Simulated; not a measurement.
**Single-point calculation, with input and output: K3FeF6 (charge −0.5) (part 1 of 2)**

K3FeF6 (Fm-3m, 10 atoms in the cell, total charge −0.5), computed with DFT PBE+U, scalar-relativistic, plane waves, PAW, Ueff = 5.3 eV on Fe d, spin-polarised.

The structure derives from a Materials Project entry. Figures and captions count atoms from 1; the log counts them from 0 in places.

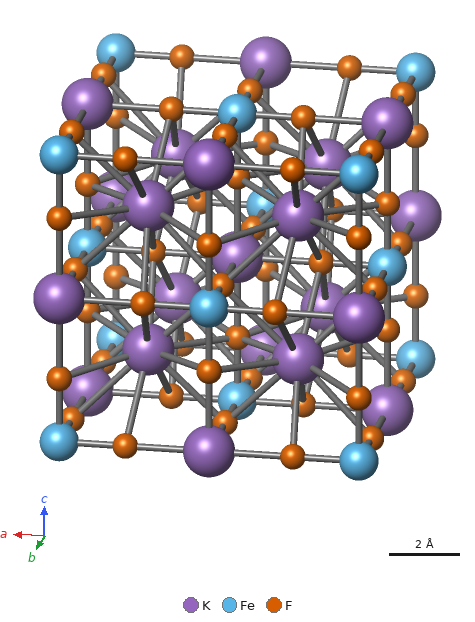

*The structure as given in the input (ball-and-stick view of the cell 4 times as large as that of the calculation, set on its symmetry axes, seen at an oblique angle).*

Summary

| quantity | value |
| --- | --- |
| outcome | converged |
| space group (tolerance 0.01 Å) | Fm-3m (225) |
| electrons treated | 85.500 |
| free energy | −13948.5552 eV |
| Fermi energy | 5.619 eV |
| gap on the k-point mesh | none (metallic) |
| net moment of the cell | 4.50 μB |
| integrated absolute moment | 4.52 μB |
| pressure | 4.06 GPa |
| largest force (length of the vector) | 1.290 eV/Å |
| hardware | 2 threads of Arm Neoverse N1, 98 GiB of memory available, shared host |
| wall time | 18 min (CPU time 36 min) |
| peak memory | 3.3 GiB |

Input file
```yaml
crystal:
  lattice:
    - [0.0, 4.3809362933, 4.3809362933]
    - [4.3809362933, 0.0, 4.3809362933]
    - [4.3809362933, 4.3809362933, 0.0]
  atoms:
    - { symbol: K, position: [0.25, 0.25, 0.25] }
    - { symbol: K, position: [0.75, 0.75, 0.75] }
    - { symbol: K, position: [0.5, 0.5, 0.5], spin: 0.01 }
    - { symbol: Fe, position: [0.0, 0.0, 0.0], spin: 4.04 }
    - { symbol: F, position: [0.77971276, 0.22028724, 0.22028724], spin: 0.09 }
    - { symbol: F, position: [0.22028724, 0.77971276, 0.77971276], spin: 0.09 }
    - { symbol: F, position: [0.22028724, 0.77971276, 0.22028724], spin: 0.09 }
    - { symbol: F, position: [0.77971276, 0.22028724, 0.77971276], spin: 0.09 }
    - { symbol: F, position: [0.22028724, 0.22028724, 0.77971276], spin: 0.09 }
    - { symbol: F, position: [0.77971276, 0.77971276, 0.22028724], spin: 0.09 }
magnetization:
  spin_polarized: true
total_charge: -0.5
basis:
  ecutwfc: 420
  fft_grid_basis: typed
kpoints:
  mp_grid: { grid: [6, 6, 6] }
hamiltonian:
  xc: pbe
  hubbard: { sites: [{ species: Fe, l: d, u_eff: 5.3 }] }
  pseudopotentials: { kind: paw }
scf:
  occupations: { method: gaussian, width: 0.05 }
output:
  forces: true
  stress: true
  eigenvalues: true
  bader: true
  write_density: true
  volumetric_format: npy
  populations: true
```

Launch command:
```bash
dft run input.yaml --threads 2 --pin off --max-ram 4096MiB --backend cpu --events-out ev --progress --plain --runs-dir out
```

Output
```
Warning: where an SCF of this run starts from atoms to list the orders of its open shells, Fe (site 3, from 0) starts with 4.00 μB on its 3d shell, in the place of the 4.04 μB that the deck gives it: its open shells can hold no more by Hund's first rule. To start from spheres of the given moment, type scf.initial_density.shell_occupations: []
K: projections on atomic orbitals take those of the free atom [Ne] 3s2 3p6 4s1, of charge +0.00 (hamiltonian.pseudopotentials.projection_atoms); the dataset's partial waves leave at most 2.3e-7 of an orbital's norm unspanned inside its sphere
Fe: projections on atomic orbitals take those of the free atom [Ne] 3s2 3p6 3d6 4s2, of charge +0.00 (hamiltonian.pseudopotentials.projection_atoms); the dataset's partial waves leave at most 1.1e-6 of an orbital's norm unspanned inside its sphere
F: projections on atomic orbitals take those of the free atom [He] 2s2 2p5, of charge +0.00 (hamiltonian.pseudopotentials.projection_atoms); the dataset's partial waves leave at most 1.6e-8 of an orbital's norm unspanned inside its sphere
Engine: dft, aarch64-unknown-linux-gnu
Pseudopotentials: kind: paw
Pseudopotential: K, paw, valence charge 9, recommended cutoff 420 eV (normal), K.paw
Pseudopotential: Fe, paw, valence charge 16, recommended cutoff 420 eV (normal), Fe.paw
Pseudopotential: F, paw, valence charge 7, recommended cutoff 420 eV (normal), F.paw
Functional definition: PBE
  parameter kappa = 0.804
  parameter beta = 0.06672455060314922
  exchange = pbe_x(kappa = kappa, mu = beta*pi^2/3)
  correlation = pbe_c(beta = beta)
Crystal: 10 atoms, lattice volume = 168.163 Å³
Basis set: ecut = 420 eV, 3287 PW (Γ), exchange–correlation on 90×90×90 points (8 copies of the dense FFT grid, shifted against one another)
Bands: 56, of which v1, the nominal top of the filled ones, is band 43 counted from 1 (42 counted from 0)
Symmetry: 48 space group operations
Space group: Fm-3m (ITA 225), of the structure as read, at distance tolerance 5.5e-5 Å
Magnetic group: BNS 225.116 (UNI 1618), of the structure as read, at distance tolerance 5.5e-5 Å
k-points: 16 of 216
Non-local potential: K, projectors of the file, l = 0: 3, l = 1: 2, l = 2: 2
Non-local potential: Fe, projectors of the file, l = 0: 3, l = 1: 2, l = 2: 3, l = 3: 1
Non-local potential: F, projectors of the file, l = 0: 2, l = 1: 2, l = 2: 1
PAW form: soft (Blöchl's): semilocal exchange-correlation on the pseudo side does not see the compensation charge
PAW one-centre angular grid: K, 110 points (default); XC on 64 Gauss nodes
PAW one-centre angular grid: Fe, 590 points (default); XC on 64 Gauss nodes
PAW one-centre angular grid: F, 110 points (default); XC on 64 Gauss nodes
Initial density: superposition of atomic densities (chi_scale 0.1, normalization cell, long waves kept (reshape's long-wave potential 0.03 eV rms))
Starting moments: Σ|m| = 4.59 μB on 8 of 10 sites
Initial wavefunctions: pseudopotential atomic-orbital guess
Functional: x = pbe(κ = 0.804, μ = 0.2195149727645171), c = pbe(β = 0.06672455060314922)
SCF iter   1: F=—  HF=-13961.437556 eV  |F-HF|=—  |Δ(HF+E_count)|=         —  Δρ=1.33e-1 (↑8.98e-2 ↓1.33e-1)  dr2=7.10e1  dr2_m=1.02e0  M=4.467 μB ∫|m|=4.467 μB  β_m=0.30  ethr=3.10e-3  ⟨swp⟩=9.8  Hψ=8419  notcnv=0
preconditioner: auto → Kerker (q_TF=auto, 2.437 Å⁻¹)  [metal: Δε(μ)=0.005 eV  Ē_g=13.745 eV  σ=0.050 eV  W_gap=0.06  n_scr=50 (ndim 8)  ℏωp=24.2 eV  f_vac=0.014  D(μ)=7.38/eV (n_scr^D=58)]
spin=Collinear: Kerker preconditioning applied to the charge; magnetization (m = ρ↑ − ρ↓) channel mixes plain (no charge-response kernel on spin).
SCF iter   2: F=—  HF=-13950.095817 eV  |F-HF|=—  |Δ(HF+E_count)|=    1.13e1  Δρ=3.76e-2 (↑3.12e-2 ↓3.76e-2)  dr2=7.22e0  dr2_m=8.38e-1  M=4.638 μB ∫|m|=4.647 μB  β_m=0.30  ethr=3.10e-3  ⟨swp⟩=4.0  Hψ=4631  notcnv=0  defer=176
SCF iter   3: F=—  HF=-13949.258315 eV  |F-HF|=—  |Δ(HF+E_count)|=   8.38e-1  Δρ=2.25e-2 (↑2.18e-2 ↓2.25e-2)  dr2=3.68e0  dr2_m=3.69e-1  M=4.542 μB ∫|m|=4.555 μB  β_m=0.30  ethr=3.10e-3  ⟨swp⟩=3.4  Hψ=3414  notcnv=0  defer=162
SCF iter   4: F=—  HF=-13948.406108 eV  |F-HF|=—  |Δ(HF+E_count)|=   8.52e-1  Δρ=1.55e-2 (↑1.43e-2 ↓1.55e-2)  dr2=1.07e0  dr2_m=2.16e-1  M=4.509 μB ∫|m|=4.531 μB  β_m=0.30  ethr=3.10e-3  ⟨swp⟩=4.0  Hψ=3520  notcnv=0  defer=166
SCF iter   5: F=—  HF=-13948.080779 eV  |F-HF|=—  |Δ(HF+E_count)|=   3.25e-1  Δρ=1.16e-2 (↑9.88e-3 ↓1.16e-2)  dr2=3.13e-1  dr2_m=1.10e-1  M=4.508 μB ∫|m|=4.529 μB  β_m=0.30  ethr=1.26e-3  ⟨swp⟩=4.2  Hψ=3568  notcnv=0  defer=168
SCF iter   6: F=—  HF=-13948.085087 eV  |F-HF|=—  |Δ(HF+E_count)|=   4.31e-3  Δρ=6.15e-3 (↑6.15e-3 ↓6.14e-3)  dr2=7.40e-2  dr2_m=4.39e-2  M=4.500 μB ∫|m|=4.523 μB  β_m=0.30  ethr=3.66e-4  ⟨swp⟩=3.3  Hψ=2950  notcnv=0  defer=166
SCF iter   7: F=—  HF=-13948.089194 eV  |F-HF|=—  |Δ(HF+E_count)|=   4.11e-3  Δρ=4.64e-3 (↑4.64e-3 ↓3.49e-3)  dr2=1.10e-2  dr2_m=2.24e-2  M=4.500 μB ∫|m|=4.523 μB  β_m=0.30  ethr=8.65e-5  ⟨swp⟩=2.9  Hψ=2769  notcnv=0  defer=166
Mixer restart at iter 7: flushing history
spin-set hold released at iteration 7 (site moments contracting): the magnetisation degrees of freedom join the quasi-Newton model from the next iteration; the mixer history was flushed
SCF iter   8: F=—  HF=-13948.097790 eV  |F-HF|=—  |Δ(HF+E_count)|=   8.60e-3  Δρ=3.41e-3 (↑3.41e-3 ↓2.58e-3)  dr2=7.37e-3  dr2_m=1.21e-2  M=4.500 μB ∫|m|=4.524 μB  β_m=0.65  ethr=1.28e-5  ⟨swp⟩=1.0  Hψ=1697  notcnv=0  defer=166
SCF iter   9: F=—  HF=-13948.109199 eV  |F-HF|=—  |Δ(HF+E_count)|=   1.14e-2  Δρ=3.95e-4 (↑3.95e-4 ↓3.41e-4)  dr2=2.11e-3  dr2_m=7.95e-6  M=4.500 μB ∫|m|=4.526 μB  β_m=0.66  ethr=8.62e-6  ⟨swp⟩=2.1  Hψ=3250  notcnv=0  defer=166
SCF iter  10: F=—  HF=-13948.109239 eV  |F-HF|=—  |Δ(HF+E_count)|=   3.93e-5  Δρ=2.06e-4 (↑2.06e-4 ↓2.06e-4)  dr2=1.12e-3  dr2_m=3.38e-6  M=4.500 μB ∫|m|=4.526 μB  β_m=0.83  ethr=2.47e-6  ⟨swp⟩=1.5  Hψ=2019  notcnv=0  defer=166
SCF iter  11: F=—  HF=-13948.109229 eV  |F-HF|=—  |Δ(HF+E_count)|=   1.01e-5  Δρ=1.73e-4 (↑1.27e-4 ↓1.73e-4)  dr2=1.65e-4  dr2_m=3.13e-6  M=4.500 μB ∫|m|=4.525 μB  β_m=0.82  ethr=1.31e-6  ⟨swp⟩=2.0  Hψ=2223  notcnv=0  defer=166
SCF iter  12: F=—  HF=-13948.109194 eV  |F-HF|=—  |Δ(HF+E_count)|=   3.44e-5  Δρ=7.16e-5 (↑7.16e-5 ↓4.25e-5)  dr2=3.01e-5  dr2_m=1.03e-6  M=4.500 μB ∫|m|=4.525 μB  β_m=0.80  ethr=1.93e-7  ⟨swp⟩=2.0  Hψ=3052  notcnv=0  defer=166
SCF iter  13: F=—  HF=-13948.109183 eV  |F-HF|=—  |Δ(HF+E_count)|=   1.11e-5  Δρ=2.52e-5 (↑2.52e-5 ↓2.34e-5)  dr2=7.79e-6  dr2_m=7.28e-8  M=4.500 μB ∫|m|=4.525 μB  β_m=0.90  ethr=3.52e-8  ⟨swp⟩=2.0  Hψ=3087  notcnv=0  defer=166
SCF iter  14: F=—  HF=-13948.109181 eV  |F-HF|=—  |Δ(HF+E_count)|=   1.93e-6  Δρ=1.20e-5 (↑9.11e-6 ↓1.20e-5)  dr2=1.40e-6  dr2_m=1.79e-8  M=4.500 μB ∫|m|=4.526 μB  β_m=0.95  ethr=9.11e-9  ⟨swp⟩=2.0  Hψ=2418  notcnv=0  defer=166
SCF iter  15: F=—  HF=-13948.109181 eV  |F-HF|=—  |Δ(HF+E_count)|=   3.07e-7  Δρ=3.88e-6 (↑3.88e-6 ↓3.74e-6)  dr2=2.65e-7  dr2_m=4.02e-10  M=4.500 μB ∫|m|=4.526 μB  β_m=0.97  ethr=1.64e-9  ⟨swp⟩=2.2  Hψ=2495  notcnv=0  defer=166
SCF iter  16: F=-13948.109181 eV  HF=-13948.109181 eV  |F-HF|=1.68e-8  |Δ(HF+E_count)|=   6.13e-8  Δρ=2.20e-6 (↑1.90e-6 ↓2.20e-6)  dr2=4.71e-8  dr2_m=1.99e-10  M=4.500 μB ∫|m|=4.526 μB  ethr=1.17e-10  ⟨swp⟩=12.0  Hψ=7935  notcnv=0
SCF 1 converged in 16 iterations: F = -13948.109181 eV  dr2 = 4.71e-8
  greatest PAW one-centre occupation: 1.004 electrons in one spin orbital (limit 2), on the Fe atom at site 3 (counted from 0), in its partial waves of l = 1
Symmetry: 12 space group operations
k-points: 32 of 216
Initial density: read from a saved state, or passed on in memory by an earlier SCF of this step, an earlier step, the calling program or the single point that the run made first
Starting moments: Σ|m| = 4.59 μB on 8 of 10 sites; this step starts from the density that it was given
SCF iter   1: F=—  HF=-13948.019702 eV  |F-HF|=—  |Δ(HF+E_count)|=         —  Δρ=1.86e-2 (↑2.15e-6 ↓1.86e-2)  dr2=1.48e-1  dr2_m=1.33e-1  M=4.500 μB ∫|m|=4.522 μB  ethr=1.17e-6  ⟨swp⟩=1.0  Hψ=28024  notcnv=0
preconditioner: auto → Kerker (q_TF=auto, 2.437 Å⁻¹)  [metal: Δε(μ)=0.004 eV  Ē_g=15.818 eV  σ=0.050 eV  W_gap=0.04  n_scr=50 (ndim 8)  ℏωp=24.2 eV  f_vac=0.146  D(μ)=10.07/eV (n_scr^D=112)]
spin=Collinear: Kerker preconditioning applied to the charge; magnetization (m = ρ↑ − ρ↓) channel mixes plain (no charge-response kernel on spin).
SCF iter   2: F=—  HF=-13948.555240 eV  |F-HF|=—  |Δ(HF+E_count)|=         —  Δρ=1.97e-3 (↑1.52e-3 ↓1.97e-3)  dr2=1.48e-2  dr2_m=5.13e-4  M=4.500 μB ∫|m|=4.524 μB  ethr=1.17e-6  ⟨swp⟩=1.0  Hψ=15928  notcnv=0
SCF iter   3: F=—  HF=-13948.551035 eV  |F-HF|=—  |Δ(HF+E_count)|=   4.21e-3  Δρ=4.68e-4 (↑4.68e-4 ↓2.94e-4)  dr2=4.51e-4  dr2_m=2.34e-5  M=4.500 μB ∫|m|=4.524 μB  ethr=1.17e-6  ⟨swp⟩=1.0  Hψ=10390  notcnv=0
SCF iter   4: F=—  HF=-13948.550889 eV  |F-HF|=—  |Δ(HF+E_count)|=   1.46e-4  Δρ=3.39e-5 (↑1.99e-5 ↓3.39e-5)  dr2=4.10e-6  dr2_m=2.87e-7  M=4.500 μB ∫|m|=4.524 μB  ethr=5.27e-7  ⟨swp⟩=1.0  Hψ=7809  notcnv=0
SCF iter   5: F=—  HF=-13948.550887 eV  |F-HF|=—  |Δ(HF+E_count)|=   1.46e-6  Δρ=5.39e-6 (↑5.39e-6 ↓2.44e-6)  dr2=5.46e-8  dr2_m=1.21e-8  M=4.500 μB ∫|m|=4.524 μB  ethr=1.17e-10  ⟨swp⟩=2.0  Hψ=10420  notcnv=0
SCF iter   6: F=-13948.550887 eV  HF=-13948.550887 eV  |F-HF|=7.86e-10  |Δ(HF+E_count)|=   1.26e-8  Δρ=6.81e-7 (↑4.06e-7 ↓6.81e-7)  dr2=9.67e-10  dr2_m=1.14e-10  M=4.500 μB ∫|m|=4.523 μB  ethr=6.39e-11  ⟨swp⟩=1.0  Hψ=9155  notcnv=0
SCF iter   7: F=-13948.550887 eV  HF=-13948.550887 eV  |F-HF|=7.86e-10  |Δ(HF+E_count)|=  3.64e-12  Δρ=6.82e-7 (↑4.03e-7 ↓6.82e-7)  dr2=9.66e-10  dr2_m=1.15e-10  M=4.500 μB ∫|m|=4.523 μB  ethr=1.13e-12  ⟨swp⟩=1.0  Hψ=11262  notcnv=0
SCF 2 converged in 7 iterations: F = -13948.550887 eV  dr2 = 9.66e-10
Symmetry: 8 space group operations
k-points: 46 of 216
SCF iter   1: F=—  HF=-13948.021085 eV  |F-HF|=—  |Δ(HF+E_count)|=         —  Δρ=1.86e-2 (↑2.35e-6 ↓1.86e-2)  dr2=1.49e-1  dr2_m=1.33e-1  M=4.500 μB ∫|m|=4.522 μB  ethr=1.17e-6  ⟨swp⟩=1.0  Hψ=40112  notcnv=0
preconditioner: auto → Kerker (q_TF=auto, 2.437 Å⁻¹)  [metal: Δε(μ)=0.006 eV  Ē_g=15.840 eV  σ=0.050 eV  W_gap=0.06  n_scr=50 (ndim 8)  ℏωp=24.2 eV  f_vac=0.146  D(μ)=9.24/eV (n_scr^D=88)]
spin=Collinear: Kerker preconditioning applied to the charge; magnetization (m = ρ↑ − ρ↓) channel mixes plain (no charge-response kernel on spin).
SCF iter   2: F=—  HF=-13948.559392 eV  |F-HF|=—  |Δ(HF+E_count)|=         —  Δρ=1.94e-3 (↑1.52e-3 ↓1.94e-3)  dr2=1.45e-2  dr2_m=4.92e-4  M=4.500 μB ∫|m|=4.524 μB  ethr=1.17e-6  ⟨swp⟩=1.3  Hψ=22910  notcnv=0
SCF iter   3: F=—  HF=-13948.555302 eV  |F-HF|=—  |Δ(HF+E_count)|=   4.09e-3  Δρ=4.53e-4 (↑4.53e-4 ↓2.57e-4)  dr2=3.65e-4  dr2_m=2.96e-5  M=4.500 μB ∫|m|=4.524 μB  ethr=1.17e-6  ⟨swp⟩=1.0  Hψ=14862  notcnv=0
SCF iter   4: F=—  HF=-13948.555174 eV  |F-HF|=—  |Δ(HF+E_count)|=   1.27e-4  Δρ=3.36e-5 (↑2.90e-5 ↓3.36e-5)  dr2=1.07e-5  dr2_m=1.87e-7  M=4.500 μB ∫|m|=4.523 μB  ethr=4.27e-7  ⟨swp⟩=1.0  Hψ=14031  notcnv=0
SCF iter   5: F=—  HF=-13948.555170 eV  |F-HF|=—  |Δ(HF+E_count)|=   4.69e-6  Δρ=7.59e-6 (↑4.34e-6 ↓7.59e-6)  dr2=9.82e-8  dr2_m=1.21e-8  M=4.500 μB ∫|m|=4.523 μB  ethr=1.17e-10  ⟨swp⟩=2.0  Hψ=14842  notcnv=0
SCF iter   6: F=-13948.555170 eV  HF=-13948.555170 eV  |F-HF|=6.03e-9  |Δ(HF+E_count)|=   2.09e-8  Δρ=1.87e-6 (↑1.87e-6 ↓1.02e-6)  dr2=7.11e-9  dr2_m=3.73e-10  M=4.500 μB ∫|m|=4.523 μB  ethr=1.15e-10  ⟨swp⟩=1.0  Hψ=13758  notcnv=0
SCF iter   7: F=-13948.555170 eV  HF=-13948.555170 eV  |F-HF|=6.03e-9  |Δ(HF+E_count)|=    0.00e0  Δρ=1.87e-6 (↑1.87e-6 ↓1.02e-6)  dr2=7.11e-9  dr2_m=3.73e-10  M=4.500 μB ∫|m|=4.523 μB  ethr=8.31e-12  ⟨swp⟩=1.0  Hψ=13990  notcnv=0
SCF 3 converged in 7 iterations: F = -13948.555170 eV  dr2 = 7.11e-9
iter 1 solved again at ethr=6.80e-8 eV; its pass at ethr=3.10e-3 eV (dr2=5.81e-5 eV) is discarded
```
